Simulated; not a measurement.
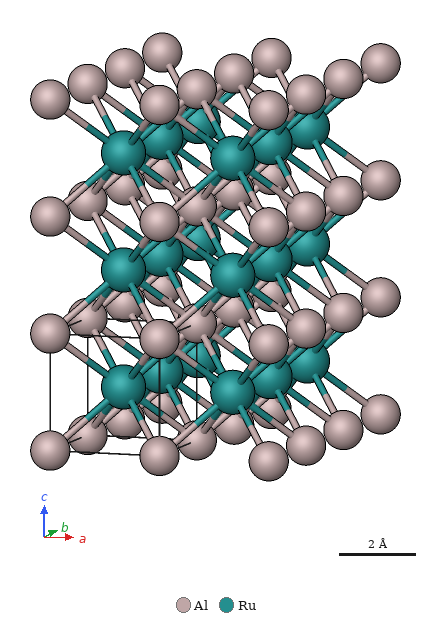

**Figure 1.** The structure (ball-and-stick view of the cell of the calculation, repeated 2 × 3 × 3, seen slightly off an axis). Near neighbours in the crystal (not all of them lie inside the picture): Al has 8 Ru at 2.68 Å; Ru has 8 Al at 2.68 Å.

## Single-point calculation of AlRu (charge −6)

AlRu (2 atoms in the cell, total charge −6), computed with DFT, PBE, plane waves, PAW, no spin polarisation.

The structure derives from an entry of the Crystallography Open Database. Some settings of this run were made unusual or wrong on purpose.

Input:
```yaml
crystal:
  lattice:
    - [3.06639, 0.0, 0.0]
    - [0.0, 3.06639, 0.0]
    - [0.0, 0.0, 3.14118]
  atoms:
    - { symbol: Al, position: [0.0, 0.0, 0.0] }
    - { symbol: Ru, position: [0.5, 0.5, 0.5] }
basis:
  ecutwfc: 420
kpoints:
  mp_grid: { grid: [16, 16, 16] }
hamiltonian:
  xc: pbe
scf:
  occupations: { method: gaussian, width: 0.15 }
  max_iter: 100
output:
  forces: true
  eigenvalues: true
  stress: true
total_charge: -6
```

Machine: 1 thread of Intel Xeon @ 2.70GHz, 189 GiB of memory available, shared host.

Launch command:
```bash
dft run input.yaml --threads 1 --pin off --max-ram 2560MiB --backend cpu --events-out ev --progress --plain --runs-dir out
```

Output:
```
Engine: dft, x86_64-unknown-linux-gnu
Pseudopotentials: kind: paw
Pseudopotential: Al, paw, valence charge 3, recommended cutoff 420 eV (normal), Al.paw
Pseudopotential: Ru, paw, valence charge 16, recommended cutoff 420 eV (normal), Ru.paw
Functional definition: PBE
  parameter kappa = 0.804
  parameter beta = 0.06672455060314922
  exchange = pbe_x(kappa = kappa, mu = beta*pi^2/3)
  correlation = pbe_c(beta = beta)
Crystal: 2 atoms, lattice volume = 29.536 Å³
Basis set: ecut = 420 eV, 595 PW (Γ), exchange–correlation on 48×48×48 points (8 copies of the dense FFT grid, shifted against one another)
Bands: 17, of which v1, the nominal top of the filled ones, is band 13 counted from 1 (12 counted from 0)
Symmetry: 16 space group operations
Space group: P4/mmm (ITA 123), of the structure as read, at distance tolerance 3.1e-5 Å
k-points: 405 of 4096
Non-local potential: Al, projectors of the file, l = 0: 2, l = 1: 2, l = 2: 1
Non-local potential: Ru, projectors of the file, l = 0: 3, l = 1: 2, l = 2: 2, l = 3: 1
PAW form: soft (Blöchl's): semilocal exchange-correlation on the pseudo side does not see the compensation charge
PAW one-centre angular grid: Al, 110 points (default); XC on 64 Gauss nodes
PAW one-centre angular grid: Ru, 590 points (default); XC on 64 Gauss nodes
Initial density: superposition of atomic densities (neutral atoms scaled as one to the charged cell's electrons: chi_scale 0, normalization atom), corrected by the library's trained network
Initial wavefunctions: pseudopotential atomic-orbital guess
Functional: x = pbe(κ = 0.804, μ = 0.2195149727645171), c = pbe(β = 0.06672455060314922)
SCF iter   1: F=—  HF=-6510.007545 eV  |F-HF|=—  |Δ(HF+E_count)|=         —  Δρ=1.17e0  dr2=6.27e2  ethr=1.77e-3  ⟨swp⟩=6.7  Hψ=46469  notcnv=0
preconditioner: auto → none  [metal: Δε(μ)=0.008 eV  Ē_g=17.888 eV  σ=0.150 eV  W_gap=0.03  n_scr=6 (ndim 8)  ℏωp=32.8 eV  f_vac=0.000  D(μ)=1.14/eV (n_scr^D=6)  sad-step TF]
SCF iter   2: F=—  HF=-6325.953274 eV  |F-HF|=—  |Δ(HF+E_count)|=    1.84e2  Δρ=4.84e-1  dr2=1.09e2  ethr=1.77e-3  ⟨swp⟩=7.1  Hψ=34014  notcnv=0  defer=184
SCF iter   3: F=—  HF=-6315.229929 eV  |F-HF|=—  |Δ(HF+E_count)|=    1.07e1  Δρ=2.96e-1  dr2=2.83e1  ethr=1.77e-3  ⟨swp⟩=7.0  Hψ=31301  notcnv=0  defer=110
SCF iter   4: F=—  HF=-6310.002604 eV  |F-HF|=—  |Δ(HF+E_count)|=    5.23e0  Δρ=7.44e-2  dr2=2.74e0  ethr=1.77e-3  ⟨swp⟩=4.7  Hψ=23112  notcnv=0  defer=99
SCF iter   5: F=—  HF=-6309.496081 eV  |F-HF|=—  |Δ(HF+E_count)|=   5.07e-1  Δρ=2.52e-2  dr2=1.34e-1  ethr=1.77e-3  ⟨swp⟩=3.9  Hψ=18510  notcnv=0  defer=86
SCF iter   6: F=—  HF=-6309.453187 eV  |F-HF|=—  |Δ(HF+E_count)|=   4.29e-2  Δρ=1.02e-2  dr2=3.32e-2  ethr=5.36e-4  ⟨swp⟩=2.9  Hψ=14851  notcnv=0  defer=63
SCF iter   7: F=—  HF=-6309.445250 eV  |F-HF|=—  |Δ(HF+E_count)|=   7.94e-3  Δρ=3.49e-3  dr2=4.37e-3  ethr=1.33e-4  ⟨swp⟩=2.5  Hψ=9890  notcnv=0  defer=63
SCF iter   8: F=—  HF=-6309.444360 eV  |F-HF|=—  |Δ(HF+E_count)|=   8.90e-4  Δρ=1.46e-3  dr2=7.31e-4  ethr=1.75e-5  ⟨swp⟩=1.5  Hψ=8134  notcnv=0  defer=63
SCF iter   9: F=—  HF=-6309.444191 eV  |F-HF|=—  |Δ(HF+E_count)|=   1.69e-4  Δρ=1.04e-4  dr2=4.56e-6  ethr=2.92e-6  ⟨swp⟩=2.2  Hψ=9742  notcnv=0  defer=63
SCF iter  10: F=—  HF=-6309.444227 eV  |F-HF|=—  |Δ(HF+E_count)|=   3.59e-5  Δρ=1.50e-5  dr2=6.98e-8  ethr=4.00e-10  ⟨swp⟩=6.9  Hψ=45841  notcnv=0
SCF iter  11: F=-6309.444227 eV  HF=-6309.444227 eV  |F-HF|=3.37e-10  |Δ(HF+E_count)|=   2.01e-8  Δρ=1.23e-6  dr2=4.59e-10  ethr=2.79e-10  ⟨swp⟩=2.2  Hψ=23136  notcnv=0
SCF 1 converged in 11 iterations: F = -6309.444227 eV  dr2 = 4.59e-10
  greatest PAW one-centre occupation: 1.012 electrons in one spin orbital (limit 2), on the Ru atom at site 1 (counted from 0), in its partial waves of l = 1
```

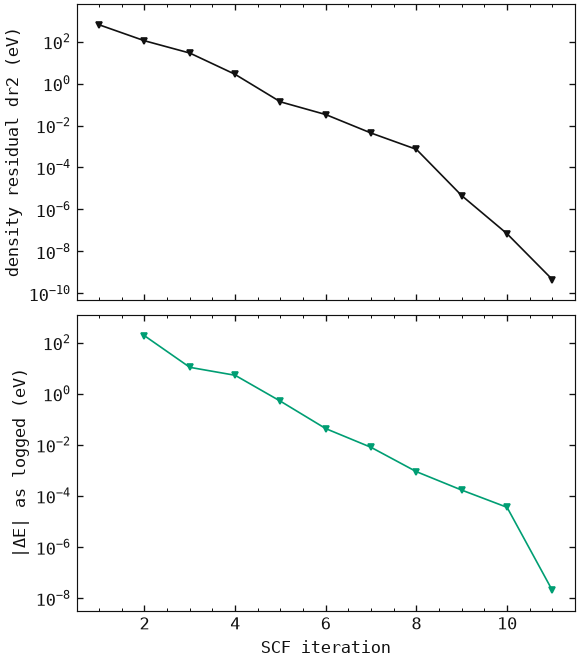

**Figure 2.** Convergence of the self-consistent field: density residual dr2 and size of the energy change against the SCF iteration. The residual falls at every step.

```
SCF converged after 11 iterations
Free energy (F): -6309.444227 eV
Harris-Foulkes:  -6309.444227 eV  (|F-HF|=3.37e-10)
Internal energy: -6309.431732 eV  (E = F + TS)
E sigma→0 (E₀):  -6309.437979 eV
Entropy (-TS):   -0.012494 eV (-6.247 meV/atom)
Fermi energy:    20.567384 eV
--- Per-component energies (eV) ---
  E_band       = -24.116364
  E_kinetic    = 681.720530
  E_local      = -1928.774276  (includes V_loc(G=0)·N_el)
  E_nonlocal   = 403.075265
  E_hartree    = 717.680019
  E_xc         = -302.205198
  E_vxc        = -361.926563  (∫ρ·V_xc dr)
  E_paw        = -3950.555793  (= ΣΔE_a)
  E_vpaw       = -253.570234  (= ΣTr[D̂ρ^β])
  E_aug_tail   = -0.000194  (compensation charges beyond the density's cutoff)
  E_ewald      = -1930.372086
  E_smearing   = -0.012494  (= −TS)
  E_closure    = -0.000000  (closes the sum)
  E_deformation_potential = -136.007306  (in the stress; not in F)
  Σ components = -6309.444227   (vs F -6309.444227, Δ=0.00e0)
--- Forces (eV/Å), atoms counted from 1 ---
  atom   1  Al    -0.00000000     0.00000000     0.00000000
  atom   2  Ru     0.00000000     0.00000000     0.00000000
  max |Σ_I F_I| component: 4.96e-29 eV/Å
--- Stress (GPa, compression-positive) ---
      -39.205349       0.000000       0.000000
        0.000000     -39.205349       0.000000
        0.000000       0.000000     -37.607866
  P = ⅓ Tr σ = -38.6729 GPa (-386.729 kbar)
--- Band table (eV; the first three rows and the last of 405) ---
  k-point 0: bands = ["-54.1658", "-24.4498", "-24.4290", "-24.4290", "2.9783", "11.0310", "11.1229", "15.6666", "15.6666", "15.8317", "17.5504", "18.2321", "18.2321", "23.3517", "23.5241", "26.2236", "30.9065"]
  k-point 1: bands = ["-54.1654", "-24.4566", "-24.4285", "-24.4285", "3.0473", "11.0029", "11.1563", "15.4915", "15.4915", "15.8431", "17.3519", "18.4532", "18.4532", "23.1384", "23.7425", "26.4107", "31.0034"]
  k-point 2: bands = ["-54.1643", "-24.4761", "-24.4269", "-24.4269", "3.2524", "10.8900", "11.2538", "15.0940", "15.0940", "15.8759", "16.9206", "18.9898", "18.9898", "22.5806", "24.1882", "27.0341", "30.2310"]
  k-point 404: bands = ["-54.1271", "-24.6012", "-24.6012", "-24.5725", "9.2892", "9.3363", "9.3363", "14.0193", "16.2950", "16.4522", "16.4522", "17.3500", "17.5436", "22.1944", "22.1944", "22.4725", "23.9614"]
```

What the run reported:

- outcome: converged
- space group (tolerance 0.01 Å): P4/mmm (123)
- electrons treated: 25
- free energy: −6309.4442 eV
- Fermi energy: 20.567 eV
- gap on the k-point mesh: none (metallic)
- pressure: −38.67 GPa
- largest force (length of the vector): under 0.001 eV/Å
- wall time: 18 s
- peak memory: 0.46 GiB

Diagnosis:

This input holds a deliberate fault: a charge that the system can't hold (`total_charge`). The cell cannot bind or give up so many electrons; the background charge dominates. The run converged all the same; its numbers are those of the faulty input and shouldn't be used.
